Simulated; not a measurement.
# V_O in Al₂O₃ by PBE and r²SCAN

An O vacancy (V_O) in Al₂O₃ (R3̄c), in a supercell of 80 atoms, run with PBE and with r²SCAN, both on r²SCAN geometries. Chemical potentials are those of the pure elements in each functional. For O this is the O-rich limit, where the defect costs the most; other conditions shift all charge states alike. Each panel has its own valence edge at zero. The table lists the levels that lie inside the gap in both.

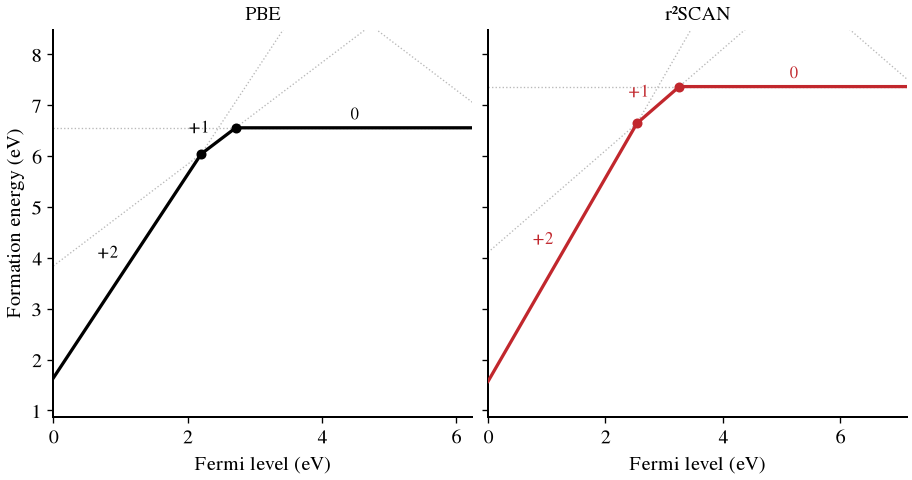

| level above the valence edge (eV) | PBE | r²SCAN |
| --- | --- | --- |
| ε(+2/+1) | 2.20 | 2.54 |
| ε(+1/0) | 2.72 | 3.26 |
| gap | 6.24 | 7.14 |

The gap opens from 6.24 eV in PBE to 7.14 eV in r²SCAN. Through the gap the lowest state goes +2 → +1 → 0 in both. Of the levels inside both gaps, counted from each one's valence edge, ε(+1/0) moves the most, up by 0.54 eV. Under these conditions the neutral defect costs 6.56 eV in PBE and 7.37 eV in r²SCAN. Charge states from +2 to −1 were run. Dotted lines continue the other charge states.

Unless a measurement is named, the values are calculated.

Measured cost of this study's runs, whether or not they are used above, all on 4 threads of Arm Neoverse V2, shared host:

| run | level | formula | atoms | charge | k-mesh | cutoff | runs | wall time |
| --- | --- | --- | --- | --- | --- | --- | --- | --- |
| cell relaxation | r2SCAN | Al2O3 | 10 | 0 | 7×7×7 | 500 eV | 1 | 18 s |
| relaxation of atoms | r2SCAN, spin-polarised | Al32O47 | 79 | -1 to +1 | 1×1×1 | 500 eV | 2 | 2.6 to 4.9 min each |
| relaxation of atoms | r2SCAN | Al32O47 | 79 | 0 to +2 | 1×1×1 | 500 eV | 2 | 74 to 84 s each |
| relaxation of atoms | r2SCAN | Al2O3 | 10 in the unit cell | 0 | 1×1×1 | 500 eV | 1 | 30 s |
| SCF and fields at the nuclei, from a saved state | r2SCAN, spin-polarised | Al32O47 | 79 | -1 to +1 | 1×1×1 | 500 eV | 2 | 36 s each |
| SCF, from a saved state | r2SCAN | Al32O47 | 79 | 0 to +2 | 1×1×1 | 500 eV | 2 | 14 to 15 s each |
| SCF | r2SCAN | Al2O3 | 80 | 0 | 1×1×1 | 500 eV | 1 | 22 s |
| place-levels (post-processing) | r2SCAN | Al32O47 | 79 | 0 | – | – | 1 | 5 s |
| SCF and fields at the nuclei | PBE, spin-polarised | Al32O47 | 79 | -1 to +1 | 1×1×1 | 420 eV | 2 | 40 to 42 s each |
| SCF | PBE | Al32O47 | 79 | 0 to +2 | 1×1×1 | 420 eV | 2 | 15 to 17 s each |
| SCF and bands | PBE | Al2O3 | 10 | 0 | 2×2×2 | 420 eV | 1 | 2.3 s |
| place-levels (post-processing) | PBE | Al32O47 | 79 | 0 | – | – | 1 | 0.25 s |

Each time is that of one step. Some steps read the files of earlier runs, which need not all be listed here.
